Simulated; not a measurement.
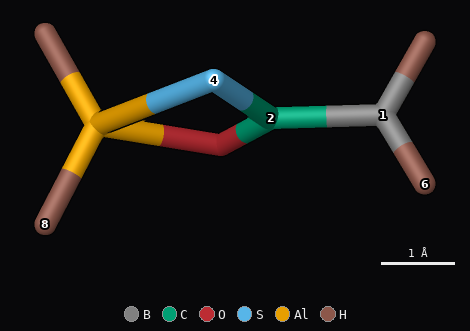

*The structure as given in the input (stick view, seen at a tilt; atoms are numbered from 1 in the order of the input). Sticks mark near contacts.*

**Run report: CH₄AlBOS, molecular dynamics (part 1 of 2)**

- system: CH₄AlBOS
- method: RKS revPBE-d3bjatm/def2-SVP

The geometry comes from this level: PBE0-D4/def2-TZVP. Figures and captions count atoms from 1; the log counts them from 0 in places.

**Input**
```yaml
crystal:
  periodic: [false, false, false]
  atoms:
    - {symbol: B, position_ang: [-0.924973, 0.690334, 1.662976]}
    - {symbol: C, position_ang: [-0.228234, 0.141154, 0.391539]}
    - {symbol: O, position_ang: [-0.563360, -0.855353, -0.317960]}
    - {symbol: S, position_ang: [1.151808, 1.043017, -0.044725]}
    - {symbol: Al, position_ang: [0.818973, -0.751962, -1.595307]}
    - {symbol: H, position_ang: [-1.752829, 1.538561, 1.544829]}
    - {symbol: H, position_ang: [-0.564310, 0.302885, 2.730004]}
    - {symbol: H, position_ang: [0.278132, -0.242838, -2.989605]}
    - {symbol: H, position_ang: [1.873294, -1.911998, -1.398950]}
basis:
  gaussian: {orbitals: def2-SVP}
hamiltonian: {xc: {name: revPBE}, dispersion: d3bjatm}
md: {timestep: 1 fs, n_steps: 30, ensemble: nvt_nose_hoover, temperature: 1000, initial_velocities: maxwell_boltzmann, seed: 651}
```

Hardware: 2 threads of Intel Xeon, 11 GiB of memory available, shared host.

Run as:
```bash
dft run in.yaml --threads 2 --pin off --events-out ev --progress --plain --max-ram 4352MiB
```

**What the program printed**
```
Functional definition: revPBE
  name "revPBE"
  cite "Zhang & Yang, Phys. Rev. Lett. 80, 890 (1998) doi:10.1103/PhysRevLett.80.890"
  cite "Perdew, Burke & Ernzerhof, Phys. Rev. Lett. 77, 3865 (1996) doi:10.1103/PhysRevLett.77.3865"
  parameter kappa = 1.245
  parameter beta = 0.06672455060314922
  exchange = pbe_x(kappa = kappa, mu = beta*pi^2/3)
  correlation = pbe_c(beta = beta)
1085 factors; their error is unknown
mean field evaluation 1: about -21238.1264 eV, gradient 5.4e1 eV
mean field evaluation 2: about -21197.6848 eV, gradient 1.4e2 eV
mean field evaluation 4: about -21244.3843 eV, gradient 2.1e1 eV
mean field evaluation 8: about -21245.4178 eV, gradient 2.1e-1 eV
mean field evaluation 16: about -21245.3632 eV, gradient 9.8e-5 eV
mean field -21245.36324288 eV, -780.7526985514 hartree, gradient 1.1e-5 eV, S^2 0.000000; 0 other end points of the search recorded, 0 dependent functions left out
the calculation of the forces begins
reference -21245.36329540 eV, -780.7527004814 hartree; 26, 26 occupied and 72, 72 virtual orbitals, 1085 factors
md step     0: t =     0.00 fs  T =  1000.0 K  F+E_penalty+E_count = -21245.85808333 eV  E_kin = 0.904820 eV  conserved = -21244.95326333 eV  (27 SCF iters)
these checks for a lower state are left out or cut short: starts, cluster_reference, orbital_swaps, neighbouring_geometries, increment
1085 factors; their error is unknown
mean field -21245.32764439 eV, -780.7513903310 hartree, gradient 1.4e-5 eV, S^2 0.000000; 0 other end points of the search recorded, 0 dependent functions left out
the calculation of the forces begins
reference -21245.32769685 eV, -780.7513922587 hartree; 26, 26 occupied and 72, 72 virtual orbitals, 1085 factors
md step     1: t =     1.00 fs  T =   962.7 K  F+E_penalty+E_count = -21245.82372088 eV  E_kin = 0.871028 eV  conserved = -21244.95269372 eV  (29 SCF iters, 3 dispersion substeps)
[... from here on the SCF iterations and repeated set-up lines of each step are left out, up to the last step ...]
md step     2: t =     2.00 fs  T =   910.9 K  F+E_penalty+E_count = -21245.77659455 eV  E_kin = 0.824171 eV  conserved = -21244.95243133 eV  (29 SCF iters, 3 dispersion substeps)
md step     3: t =     3.00 fs  T =   849.4 K  F+E_penalty+E_count = -21245.72108098 eV  E_kin = 0.768523 eV  conserved = -21244.95258700 eV  (30 SCF iters, 3 dispersion substeps)
md step     4: t =     4.00 fs  T =   777.0 K  F+E_penalty+E_count = -21245.65555802 eV  E_kin = 0.703011 eV  conserved = -21244.95261791 eV  (30 SCF iters, 3 dispersion substeps)
md step     5: t =     5.00 fs  T =   694.2 K  F+E_penalty+E_count = -21245.58007415 eV  E_kin = 0.628128 eV  conserved = -21244.95208497 eV  (30 SCF iters, 3 dispersion substeps)
md step     6: t =     6.00 fs  T =   610.0 K  F+E_penalty+E_count = -21245.50283863 eV  E_kin = 0.551920 eV  conserved = -21244.95115288 eV  (31 SCF iters, 3 dispersion substeps)
md step     7: t =     7.00 fs  T =   539.4 K  F+E_penalty+E_count = -21245.43806136 eV  E_kin = 0.488075 eV  conserved = -21244.95034563 eV  (30 SCF iters, 3 dispersion substeps)
md step     8: t =     8.00 fs  T =   495.7 K  F+E_penalty+E_count = -21245.39814688 eV  E_kin = 0.448562 eV  conserved = -21244.95009989 eV  (30 SCF iters, 3 dispersion substeps)
md step     9: t =     9.00 fs  T =   483.0 K  F+E_penalty+E_count = -21245.38689634 eV  E_kin = 0.437072 eV  conserved = -21244.95053032 eV  (31 SCF iters, 3 dispersion substeps)
md step    10: t =    10.00 fs  T =   494.2 K  F+E_penalty+E_count = -21245.39764967 eV  E_kin = 0.447198 eV  conserved = -21244.95139551 eV  (31 SCF iters, 3 dispersion substeps)
md step    11: t =    11.00 fs  T =   515.2 K  F+E_penalty+E_count = -21245.41709906 eV  E_kin = 0.466154 eV  conserved = -21244.95217974 eV  (30 SCF iters, 3 dispersion substeps)
md step    12: t =    12.00 fs  T =   533.3 K  F+E_penalty+E_count = -21245.43333108 eV  E_kin = 0.482574 eV  conserved = -21244.95234184 eV  (30 SCF iters, 3 dispersion substeps)
md step    13: t =    13.00 fs  T =   546.2 K  F+E_penalty+E_count = -21245.44395307 eV  E_kin = 0.494192 eV  conserved = -21244.95175095 eV  (30 SCF iters, 3 dispersion substeps)
md step    14: t =    14.00 fs  T =   562.7 K  F+E_penalty+E_count = -21245.45769426 eV  E_kin = 0.509172 eV  conserved = -21244.95097536 eV  (30 SCF iters, 3 dispersion substeps)
md step    15: t =    15.00 fs  T =   594.5 K  F+E_penalty+E_count = -21245.48579853 eV  E_kin = 0.537927 eV  conserved = -21244.95085320 eV  (30 SCF iters, 3 dispersion substeps)
md step    16: t =    16.00 fs  T =   643.1 K  F+E_penalty+E_count = -21245.52989969 eV  E_kin = 0.581903 eV  conserved = -21244.95159119 eV  (31 SCF iters, 3 dispersion substeps)
md step    17: t =    17.00 fs  T =   697.1 K  F+E_penalty+E_count = -21245.57904283 eV  E_kin = 0.630770 eV  conserved = -21244.95257380 eV  (30 SCF iters, 3 dispersion substeps)
md step    18: t =    18.00 fs  T =   741.0 K  F+E_penalty+E_count = -21245.61852034 eV  E_kin = 0.670514 eV  conserved = -21244.95310708 eV  (28 SCF iters, 3 dispersion substeps)
md step    19: t =    19.00 fs  T =   766.0 K  F+E_penalty+E_count = -21245.64016686 eV  E_kin = 0.693119 eV  conserved = -21244.95302381 eV  (30 SCF iters, 3 dispersion substeps)
md step    20: t =    20.00 fs  T =   773.0 K  F+E_penalty+E_count = -21245.64515706 eV  E_kin = 0.699458 eV  conserved = -21244.95260256 eV  (30 SCF iters, 3 dispersion substeps)
md step    21: t =    21.00 fs  T =   768.7 K  F+E_penalty+E_count = -21245.63991116 eV  E_kin = 0.695552 eV  conserved = -21244.95222616 eV  (30 SCF iters, 3 dispersion substeps)
md step    22: t =    22.00 fs  T =   759.1 K  F+E_penalty+E_count = -21245.63016678 eV  E_kin = 0.686880 eV  conserved = -21244.95214271 eV  (30 SCF iters, 3 dispersion substeps)
md step    23: t =    23.00 fs  T =   745.6 K  F+E_penalty+E_count = -21245.61709269 eV  E_kin = 0.674596 eV  conserved = -21244.95236083 eV  (30 SCF iters, 3 dispersion substeps)
md step    24: t =    24.00 fs  T =   724.4 K  F+E_penalty+E_count = -21245.59722823 eV  E_kin = 0.655490 eV  conserved = -21244.95262374 eV  (30 SCF iters, 3 dispersion substeps)
md step    25: t =    25.00 fs  T =   691.8 K  F+E_penalty+E_count = -21245.56654281 eV  E_kin = 0.625914 eV  conserved = -21244.95253623 eV  (32 SCF iters, 3 dispersion substeps)
md step    26: t =    26.00 fs  T =   649.2 K  F+E_penalty+E_count = -21245.52639309 eV  E_kin = 0.587380 eV  conserved = -21244.95192771 eV  (30 SCF iters, 3 dispersion substeps)
md step    27: t =    27.00 fs  T =   606.1 K  F+E_penalty+E_count = -21245.48576096 eV  E_kin = 0.548454 eV  conserved = -21244.95120751 eV  (32 SCF iters, 3 dispersion substeps)
md step    28: t =    28.00 fs  T =   573.3 K  F+E_penalty+E_count = -21245.45498934 eV  E_kin = 0.518773 eV  conserved = -21244.95108660 eV  (32 SCF iters, 3 dispersion substeps)
md step    29: t =    29.00 fs  T =   552.3 K  F+E_penalty+E_count = -21245.43555866 eV  E_kin = 0.499699 eV  conserved = -21244.95170139 eV  (32 SCF iters, 3 dispersion substeps)
these checks for a lower state are left out or cut short: starts, cluster_reference, orbital_swaps, neighbouring_geometries, increment
1085 factors; their error is unknown
mean field -21244.93223613 eV, -780.7368593453 hartree, gradient 1.1e-5 eV, S^2 0.000000; 0 other end points of the search recorded, 0 dependent functions left out
the calculation of the forces begins
reference -21244.93228904 eV, -780.7368612898 hartree; 26, 26 occupied and 72, 72 virtual orbitals, 1085 factors
1085 factors; their error is unknown
mean field evaluation 256: about -21244.9898 eV, gradient 8.7e-2 eV
mean field -21244.93223613 eV, -780.7368593453 hartree, gradient 1.1e-5 eV, S^2 0.000000; 1 other end points of the search recorded, 0 dependent functions left out
the calculation of the forces begins
reference -21244.93228904 eV, -780.7368612898 hartree; 26, 26 occupied and 72, 72 virtual orbitals, 1085 factors
md step    30: t =    30.00 fs  T =   533.4 K  F+E_penalty+E_count = -21245.41820311 eV  E_kin = 0.482669 eV  conserved = -21244.95235982 eV  (28 SCF iters, 3 dispersion substeps)
```

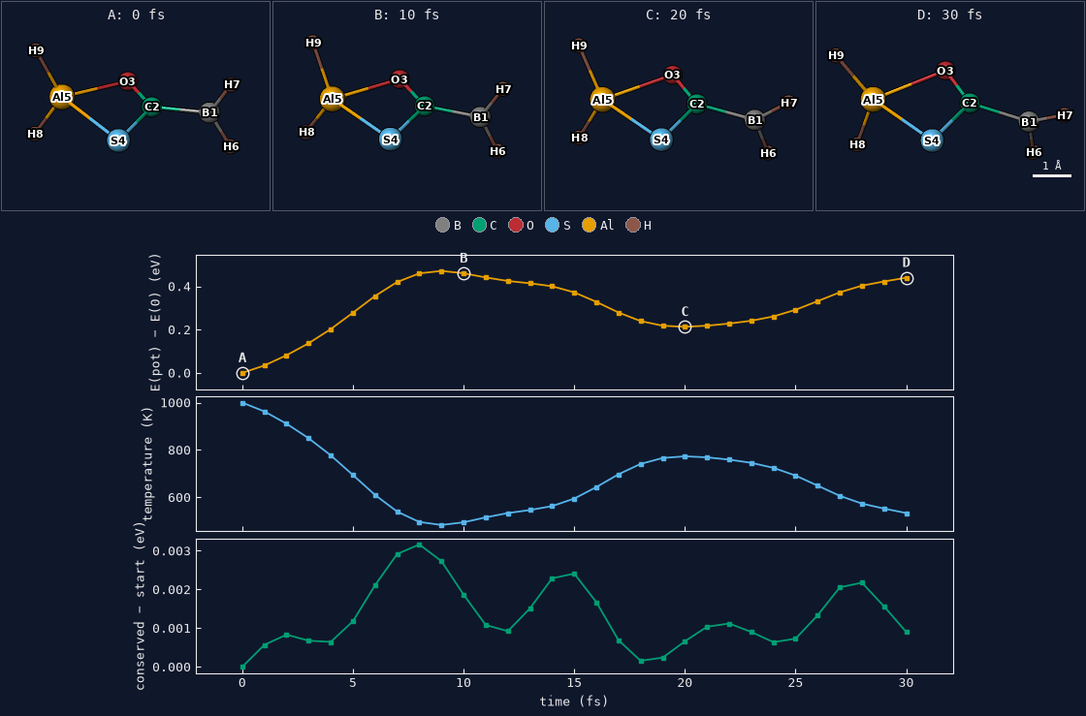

*Frames of the molecular dynamics (ball-and-stick, seen at a tilt) above the curves, on which the letters mark them.*

The trajectory kept here has 31 frames over 30 fs. The temperature starts at 1000 K, ranges from 483 to 1000 K and averages 676 K over the second half. The potential energy ends 0.440 eV above its first value. The conserved quantity stays within 0.0032 eV. After an unweighted best fit of the last frame on the first, the root-mean-square displacement is 0.42 Å, and H7 has moved furthest (0.68 Å).

```
Total energy: -21245.41825602 eV, -780.7547202471 hartree
Atom 0 at    -1.162374     0.862595     1.612964 Å, force     0.740190    -0.381346    -1.634874 eV/Å
Atom 1 at    -0.218639     0.064534     0.525637 Å, force     0.637682    -0.565976    -0.480494 eV/Å
Atom 2 at    -0.472205    -1.062625    -0.111417 Å, force     0.625868     2.369854     0.301263 eV/Å
Atom 3 at     1.252229     1.035773    -0.013714 Å, force    -1.731457    -1.255680     0.402714 eV/Å
Atom 4 at     0.773204    -0.695128    -1.758321 Å, force     0.056877     0.016481     1.217781 eV/Å
Atom 5 at    -2.034391     1.463884     1.028471 Å, force    -0.244729     0.023667    -0.033504 eV/Å
Atom 6 at    -1.038528     1.055953     2.790048 Å, force     0.352430    -0.305699     0.257993 eV/Å
Atom 7 at     0.129054     0.150927    -2.924477 Å, force    -0.305213    -0.040527    -0.127828 eV/Å
Atom 8 at     1.794114    -1.919619    -1.970416 Å, force    -0.131648     0.139226     0.096949 eV/Å
Dipole moment:    -0.213407     0.065031     0.201952 e Å
```

**Trajectory as extended XYZ (Å, eV, eV/Å), 22 of the 31 frames kept, from step=0 to step=30**
```
9
Properties=species:S:1:pos:R:3:forces:R:3 step=0 time_fs=0.0 energy=-21245.85808 temperature=1000.0
B    -0.9250    0.6903    1.6630    0.0729  -0.0329  -0.1070
C    -0.2282    0.1412    0.3915   -0.1749   0.3962   0.5913
O    -0.5634   -0.8554   -0.3180   -0.8003  -1.0705  -0.3205
S     1.1518    1.0430   -0.0447    0.7321   0.7128   0.0143
Al    0.8190   -0.7520   -1.5953    0.3547  -0.1483  -0.5110
H    -1.7528    1.5386    1.5448   -0.3838   0.3790  -0.0209
H    -0.5643    0.3029    2.7300    0.1352  -0.1612   0.4974
H     0.2781   -0.2428   -2.9896   -0.0745   0.0738  -0.1779
H     1.8733   -1.9120   -1.3989    0.1387  -0.1490   0.0345
9
Properties=species:S:1:pos:R:3:forces:R:3 step=1 time_fs=1.0 energy=-21245.82372 temperature=962.7
B    -0.9303    0.6966    1.6519    0.0926  -0.0916  -0.0725
C    -0.2207    0.1440    0.4027   -0.3146   0.0381   0.1774
O    -0.5510   -0.8556   -0.3102   -0.8810  -0.9939  -0.1956
S     1.1475    1.0362   -0.0429    1.0740   0.9782  -0.0300
Al    0.8178   -0.7455   -1.6001    0.3322  -0.3391  -0.5981
H    -1.7571    1.5309    1.5165   -0.5431   0.5246  -0.0078
H    -0.5624    0.3056    2.7047    0.1496  -0.1803   0.7618
H     0.2598   -0.2493   -3.0069    0.0065   0.0504  -0.0213
H     1.8346   -1.9542   -1.3951    0.0838   0.0136  -0.0139
9
Properties=species:S:1:pos:R:3:forces:R:3 step=3 time_fs=3.0 energy=-21245.72108 temperature=849.4
B    -0.9408    0.7090    1.6297   -0.1329   0.0275   0.4737
C    -0.2066    0.1493    0.4250   -0.5714  -0.7449  -0.6977
O    -0.5279   -0.8580   -0.2950   -1.0011  -0.7701   0.0895
S     1.1399    1.0236   -0.0392    1.7381   1.4954  -0.1259
Al    0.8159   -0.7330   -1.6103    0.2694  -0.7690  -0.7197
H    -1.7816    1.5308    1.4598   -0.4446   0.3996   0.0750
H    -0.5548    0.3062    2.6770   -0.0009  -0.0283   0.7578
H     0.2240   -0.2609   -3.0407    0.1602   0.0185   0.2651
H     1.7590   -2.0364   -1.3883   -0.0169   0.3713  -0.1178
9
Properties=species:S:1:pos:R:3:forces:R:3 step=4 time_fs=4.0 energy=-21245.65556 temperature=777.0
B    -0.9462    0.7152    1.6190   -0.3407   0.1652   0.9107
C    -0.2002    0.1513    0.4355   -0.6782  -1.1023  -1.0876
O    -0.5173   -0.8599   -0.2873   -1.0510  -0.6673   0.2126
S     1.1368    1.0180   -0.0375    2.0407   1.7312  -0.1757
Al    0.8151   -0.7271   -1.6158    0.2203  -0.9723  -0.7340
H    -1.8007    1.5371    1.4322   -0.2233   0.1783   0.1453
H    -0.5505    0.3055    2.6744   -0.1493   0.1238   0.5285
H     0.2081   -0.2664   -3.0544    0.2185   0.0179   0.3651
H     1.7212   -2.0731   -1.3864   -0.0370   0.5256  -0.1650
9
Properties=species:S:1:pos:R:3:forces:R:3 step=6 time_fs=6.0 energy=-21245.50284 temperature=610.0
B    -0.9580    0.7282    1.6006   -0.7219   0.4008   1.6891
C    -0.1891    0.1523    0.4536   -0.8535  -1.5940  -1.6057
O    -0.4979   -0.8648   -0.2716   -1.1468  -0.5592   0.3518
S     1.1326    1.0083   -0.0341    2.5334   2.1139  -0.2705
Al    0.8137   -0.7165   -1.6276    0.0946  -1.2874  -0.6496
H    -1.8431    1.5525    1.3821    0.2539  -0.2680   0.2853
H    -0.5476    0.3094    2.6818   -0.4399   0.4223  -0.0059
H     0.1829   -0.2768   -3.0707    0.2765   0.0533   0.4415
H     1.6446   -2.1301   -1.3876    0.0038   0.7183  -0.2359
```

Time and hardware: the run behind this (9 atoms in its input) needed 29 s (wall time) on 2 threads of Intel Xeon 6975P-C. The machine was shared, so the time is rough. The program was a development build.
